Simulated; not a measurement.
Geometry relaxation, with input and output: SiC23 (part 1 of 3)

- system: SiC23 (slab, 24 atoms in the cell)
- method: DFT PBEsol, scalar-relativistic, plane waves, PAW, no spin polarisation

The structure derives from a Materials Project entry. The input holds or restrains some coordinates. Forces given for the steps count only the free coordinates. It belongs to a series of runs on one base structure; here: Si in place of C, atoms relaxed. Figures and captions count atoms from 1; the log counts them from 0 in places.

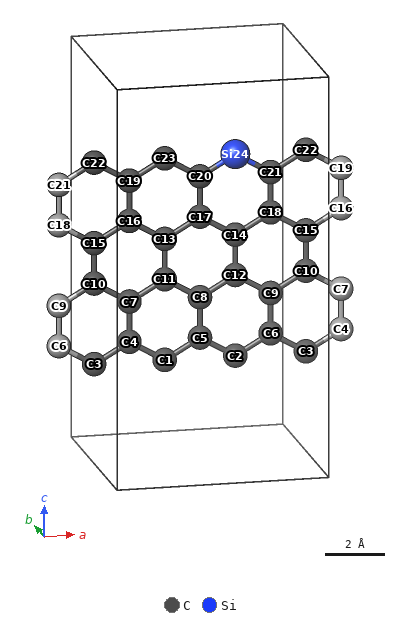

The starting structure (ball-and-stick view of the cell of the calculation, with the vacuum cut short, seen slightly off an axis; neighbours outside the cell are drawn fainter; atoms are numbered from 1 in the order of the input). An atom can appear more than once, as a periodic image.

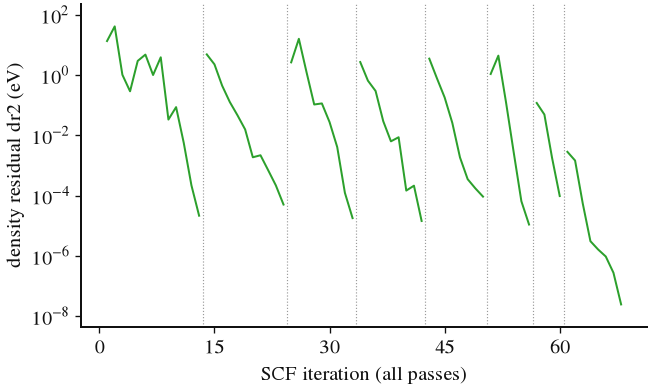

Convergence of the self-consistent field: density residual dr2 against the SCF iteration. The dotted lines part the SCF passes of the relaxation: geometry steps, rejected trials and re-solves on a re-selected basis. The 8 passes take 4 to 13 iterations each, 68 in all.

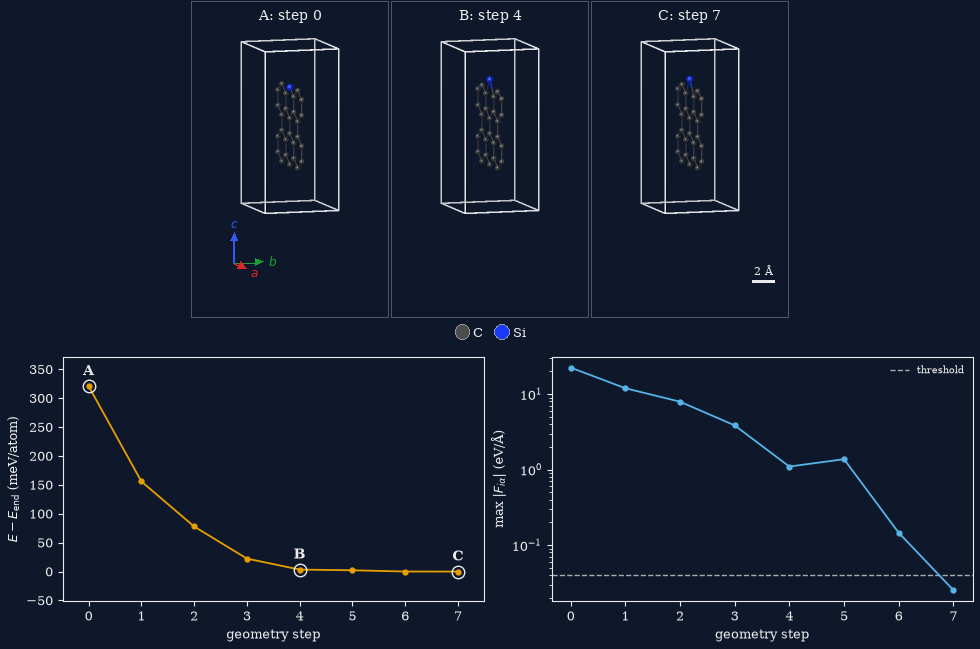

Frames of the restrained relaxation (ball-and-stick view of the cell of the calculation, with the vacuum cut short (origin shifted), seen slightly off an axis) above the curves, on which the letters mark them (the first geometry is step 0 here and step 1 in the log).

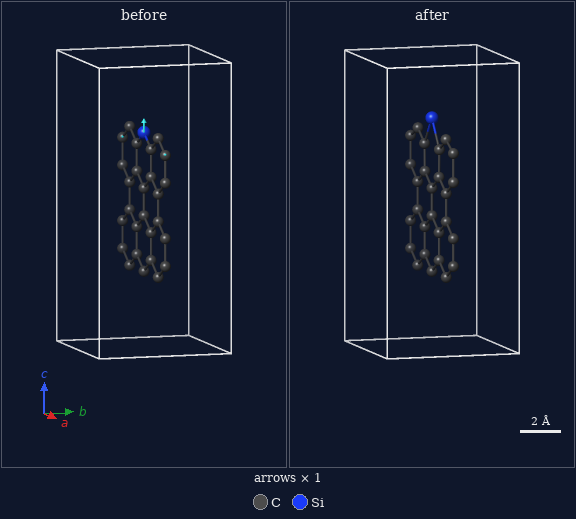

Before (left) and after (right) the restrained relaxation, at one scale (ball-and-stick view of the cell of the calculation, with the vacuum cut short (origin shifted), seen slightly off an axis). The teal arrows give the displacements, at true length. Si24 moves most: 0.74 Å. By element the largest moves are Si 0.74 Å, C 0.10 Å. The lattice vectors keep their values. Distances before and after: C20–Si24 1.418 → 1.942 Å, C20–C23 1.418 → 1.309 Å, C16–C19 1.418 → 1.482 Å, C19–C22 1.418 → 1.384 Å. Among the angles that change: C20–Si24–C21 120.0° → 82.4°, C22–C21–Si24 120.0° → 101.2°, C18–C21–Si24 120.0° → 136.2°. The energy falls by 321 meV per atom in 7 geometry steps. Largest force component: 22 eV/Å at the start, 0.025 eV/Å at the end. (Atoms are counted from 1 in the order of the input.)

The input that produced these results follows, with the program's output.

### The input
```yaml
crystal:
  lattice:
    - [7.36851048, 0.0, 0.0]
    - [0.0, 8.52380336, 0.0]
    - [0.0, 0.0, 24.0903524755]
  atoms:
    - { symbol: C, position: [0.33333333, 0.0, 0.3528383409] }
    - { symbol: C, position: [0.6666666633, 0.0, 0.3528383409] }
    - { symbol: C, position: [0.9999999967, 0.0, 0.3528383409] }
    - { symbol: C, position: [0.1666666667, 0.0, 0.3822706748] }
    - { symbol: C, position: [0.5, 0.0, 0.3822706748] }
    - { symbol: C, position: [0.8333333333, 0.0, 0.3822706748] }
    - { symbol: C, position: [0.1666666633, 0.0, 0.4411353322] }
    - { symbol: C, position: [0.4999999967, 0.0, 0.4411353322] }
    - { symbol: C, position: [0.83333333, 0.0, 0.4411353322] }
    - { symbol: C, position: [0.0, 0.0, 0.4705676661] }
    - { symbol: C, position: [0.3333333333, 0.0, 0.4705676661] }
    - { symbol: C, position: [0.6666666667, 0.0, 0.4705676661] }
    - { symbol: C, position: [0.33333333, 0.0, 0.5294323339] }
    - { symbol: C, position: [0.6666666633, 0.0, 0.5294323339] }
    - { symbol: C, position: [0.9999999967, 0.0, 0.5294323339] }
    - { symbol: C, position: [0.1666666667, 0.0, 0.5588646678] }
    - { symbol: C, position: [0.5, 0.0, 0.5588646678] }
    - { symbol: C, position: [0.8333333333, 0.0, 0.5588646678] }
    - { symbol: C, position: [0.1666666633, 0.0, 0.6177293252] }
    - { symbol: C, position: [0.4999999967, 0.0, 0.6177293252] }
    - { symbol: C, position: [0.83333333, 0.0, 0.6177293252] }
    - { symbol: C, position: [0.0, 0.0, 0.6471616591] }
    - { symbol: C, position: [0.3333333333, 0.0, 0.6471616591] }
    - { symbol: Si, position: [0.6666666667, 0.0, 0.6471616591] }
basis:
  ecutwfc: 600.0
  fft_grid_basis: typed
kpoints:
  mp_grid: { grid: [4, 3, 1] }
hamiltonian:
  xc: pbesol
  pseudopotentials: { kind: paw }
scf:
  occupations: { method: gaussian, width: 0.1 }
output:
  forces: true
  eigenvalues: true
efield:
  axis: 3
  dipole_correction: true
  ramp_width: 0.04
relax:
  adjacent_minimum: "off"
  f_tol: 0.04
  max_steps: 40
  constraints: [{ sites: [0, 1, 2, 3, 4, 5, 6, 7, 8, 9, 10, 11] }]
```

Launched with:
```bash
dft run input.yaml --threads 4 --pin off --max-ram 8847MiB --backend cpu --events-out ev --progress --plain --runs-dir out
```

### Output
```
Engine: dft, aarch64-unknown-linux-gnu
Pseudopotentials: kind: paw
Pseudopotential: C, paw, valence charge 4, recommended cutoff 420 eV (normal), C.paw
Pseudopotential: Si, paw, valence charge 4, recommended cutoff 420 eV (normal), Si.paw
Functional definition: PBEsol
  exchange = pbesol_x
  correlation = pbesol_c
Crystal: 24 atoms, lattice volume = 1513.060 Å³
Basis set: ecut = 600 eV, 50391 PW (Γ), exchange–correlation on 120×144×400 points (8 copies of the dense FFT grid, shifted against one another)
Bands: 72, of which v1, the nominal top of the filled ones, is band 48 counted from 1 (47 counted from 0)
Symmetry: 4 space group operations
Space group: Pmm2 (ITA 25), of the structure as read, at distance tolerance 1.1e-4 Å
k-points: 6 of 12
Non-local potential: C, projectors of the file, l = 0: 2, l = 1: 2, l = 2: 1
Non-local potential: Si, projectors of the file, l = 0: 2, l = 1: 2, l = 2: 2
PAW form: soft (Blöchl's): semilocal exchange-correlation on the pseudo side does not see the compensation charge
PAW frozen core: C, regenerated for the run's functional, and the local potential with it (the file was generated under x = pbe(κ = 0.804, μ = 0.2195149727645171), c = pbe(β = 0.06672455060314922))
PAW frozen core: Si, regenerated for the run's functional, and the local potential with it (the file was generated under x = pbe(κ = 0.804, μ = 0.2195149727645171), c = pbe(β = 0.06672455060314922))
PAW one-centre angular grid: C, 110 points (default); XC on 64 Gauss nodes
PAW one-centre angular grid: Si, 110 points (default); XC on 64 Gauss nodes
Initial density: superposition of atomic densities (neutral atoms: chi_scale 0, normalization atom), corrected by the library's trained network
Initial wavefunctions: pseudopotential atomic-orbital guess
Functional: x = pbesol(κ = 0.804, μ = 0.12345679012345678), c = pbesol(β = 0.046)
SCF iter   1: F=—  HF=-6268.824228 eV  |F-HF|=—  |Δ(HF+E_count)|=         —  Δρ=1.57e-2  dr2=1.34e1  ethr=1.77e-3  p=0.240 e·Å  D=2.87e-2 V/Å  ΔV_dip=-0.69 eV  dr2_dipole=3.90e0  V_vac-E_F(+/−)=5.85/6.54 eV  ⟨swp⟩=15.3  Hψ=3145  notcnv=0  defer=68
efield: sawtooth ramp at fractional position 0.9800 (placed from the atoms, in the widest stretch of the axis that holds none; the zero of the levels goes with the place), width 0.0400; the density the first Hamiltonian is built on has a dipole p = 0.240 e·Å; the dipole correction subtracts the counter field D = 2.87e-2 V/Å, which shifts the + side's vacuum level by -0.69 eV against the − side's; the planar-averaged density in the ramp window peaks in size at 2.8e-5 e/Å³
preconditioner: auto → LDOS  [insulator: Δε(μ)=0.116 eV  Ē_g=12.586 eV  σ=0.100 eV  W_gap=0.58  n_scr=120 (ndim 8)  ℏωp=9.4 eV  f_vac=0.768  D(μ)=10.67/eV (n_scr^D=36)  ε∞_Penn≈1.6  β→1.0]
SCF iter   2: F=—  HF=-6270.690897 eV  |F-HF|=—  |Δ(HF+E_count)|=    1.87e0  Δρ=2.06e-2  dr2=4.11e1  ethr=1.77e-3  p=0.612 e·Å  D=7.32e-2 V/Å  ΔV_dip=-1.76 eV  dr2_dipole=1.47e1  V_vac-E_F(+/−)=4.80/6.56 eV  ⟨swp⟩=3.5  Hψ=845  notcnv=0  defer=93  recentre
SCF iter   3: F=—  HF=-6268.213506 eV  |F-HF|=—  |Δ(HF+E_count)|=    2.48e0  Δρ=5.41e-3  dr2=1.02e0  ethr=1.77e-3  p=0.301 e·Å  D=3.60e-2 V/Å  ΔV_dip=-0.87 eV  dr2_dipole=1.51e-1  V_vac-E_F(+/−)=5.53/6.40 eV  ⟨swp⟩=3.2  Hψ=721  notcnv=0  defer=86
SCF iter   4: F=—  HF=-6268.161092 eV  |F-HF|=—  |Δ(HF+E_count)|=   5.24e-2  Δρ=2.41e-3  dr2=2.88e-1  ethr=1.06e-3  p=0.251 e·Å  D=3.00e-2 V/Å  ΔV_dip=-0.72 eV  dr2_dipole=4.44e-2  V_vac-E_F(+/−)=5.51/6.24 eV  ⟨swp⟩=1.3  Hψ=500  notcnv=0  defer=93
SCF iter   5: F=—  HF=-6268.226214 eV  |F-HF|=—  |Δ(HF+E_count)|=   6.51e-2  Δρ=6.29e-3  dr2=2.94e0  ethr=3.00e-4  p=0.166 e·Å  D=1.98e-2 V/Å  ΔV_dip=-0.48 eV  dr2_dipole=8.06e-1  V_vac-E_F(+/−)=5.60/6.08 eV  ⟨swp⟩=2.3  Hψ=499  notcnv=0  defer=93  recentre
SCF iter   6: F=—  HF=-6268.248729 eV  |F-HF|=—  |Δ(HF+E_count)|=   2.25e-2  Δρ=7.52e-3  dr2=4.76e0  ethr=3.00e-4  p=0.238 e·Å  D=2.85e-2 V/Å  ΔV_dip=-0.69 eV  dr2_dipole=1.31e0  V_vac-E_F(+/−)=5.47/6.16 eV  ⟨swp⟩=2.5  Hψ=489  notcnv=0  defer=93
SCF iter   7: F=—  HF=-6268.155808 eV  |F-HF|=—  |Δ(HF+E_count)|=   9.29e-2  Δρ=3.57e-3  dr2=1.00e0  ethr=3.00e-4  p=0.162 e·Å  D=1.94e-2 V/Å  ΔV_dip=-0.47 eV  dr2_dipole=2.82e-1  V_vac-E_F(+/−)=5.55/6.02 eV  ⟨swp⟩=1.7  Hψ=413  notcnv=0  defer=93
SCF iter   8: F=—  HF=-6268.213227 eV  |F-HF|=—  |Δ(HF+E_count)|=   5.74e-2  Δρ=6.93e-3  dr2=3.87e0  ethr=3.00e-4  p=0.206 e·Å  D=2.46e-2 V/Å  ΔV_dip=-0.59 eV  dr2_dipole=1.06e0  V_vac-E_F(+/−)=5.50/6.09 eV  ⟨swp⟩=1.3  Hψ=449  notcnv=0  defer=93  recentre
SCF iter   9: F=—  HF=-6268.137157 eV  |F-HF|=—  |Δ(HF+E_count)|=   7.61e-2  Δρ=7.44e-4  dr2=3.32e-2  ethr=3.00e-4  p=0.177 e·Å  D=2.12e-2 V/Å  ΔV_dip=-0.51 eV  dr2_dipole=6.29e-3  V_vac-E_F(+/−)=5.54/6.05 eV  ⟨swp⟩=1.0  Hψ=339  notcnv=0  defer=93
SCF iter  10: F=—  HF=-6268.137835 eV  |F-HF|=—  |Δ(HF+E_count)|=   6.78e-4  Δρ=1.01e-3  dr2=8.59e-2  ethr=3.46e-5  p=0.169 e·Å  D=2.02e-2 V/Å  ΔV_dip=-0.49 eV  dr2_dipole=2.55e-2  V_vac-E_F(+/−)=5.56/6.05 eV  ⟨swp⟩=1.0  Hψ=369  notcnv=0  defer=93
SCF iter  11: F=—  HF=-6268.136593 eV  |F-HF|=—  |Δ(HF+E_count)|=   1.24e-3  Δρ=2.76e-4  dr2=5.57e-3  ethr=3.46e-5  p=0.173 e·Å  D=2.06e-2 V/Å  ΔV_dip=-0.50 eV  dr2_dipole=1.47e-3  V_vac-E_F(+/−)=5.56/6.06 eV  ⟨swp⟩=1.0  Hψ=339  notcnv=0  defer=93
SCF iter  12: F=—  HF=-6268.136515 eV  |F-HF|=—  |Δ(HF+E_count)|=   7.84e-5  Δρ=6.54e-5  dr2=2.17e-4  ethr=5.80e-6  p=0.174 e·Å  D=2.08e-2 V/Å  ΔV_dip=-0.50 eV  dr2_dipole=4.02e-5  V_vac-E_F(+/−)=5.57/6.07 eV  ⟨swp⟩=1.0  Hψ=339  notcnv=0  defer=93
SCF iter  13: F=-6268.136501 eV  HF=-6268.136519 eV  |F-HF|=1.80e-5  |Δ(HF+E_count)|=   4.39e-6  Δρ=2.55e-5  dr2=2.14e-5  ethr=4.17e-8  p=0.174 e·Å  D=2.08e-2 V/Å  ΔV_dip=-0.50 eV  dr2_dipole=4.82e-6  V_vac-E_F(+/−)=5.57/6.07 eV  ⟨swp⟩=26.0  Hψ=3290  notcnv=0
SCF 1 converged in 13 iterations: F = -6268.136501 eV  dr2 = 2.14e-5
  greatest PAW one-centre occupation: 0.794 electrons in one spin orbital (limit 2), on the Si atom at site 23 (counted from 0), in its partial waves of l = 0
relax step   1: F+E_penalty+E_count = -6268.13650114 eV  Δ(F+E_penalty+E_count) = +0.000e0 eV  max|allowed force component| = 2.245e1 eV/Å  Δτ_max = 0.0000 Å  (13 SCF iters, dr2 threshold 4.00e-5 eV, accepted)
Initial density: handed on by an earlier stage of this run
Initial wavefunctions: those handed on with the density
```

Timing: the PBEsol relaxation behind this (24 atoms in its input) took 8.6 min of wall time on 4 threads of Arm Neoverse N1, with a peak memory of 4 GiB. The host was shared, and the program was a development build.
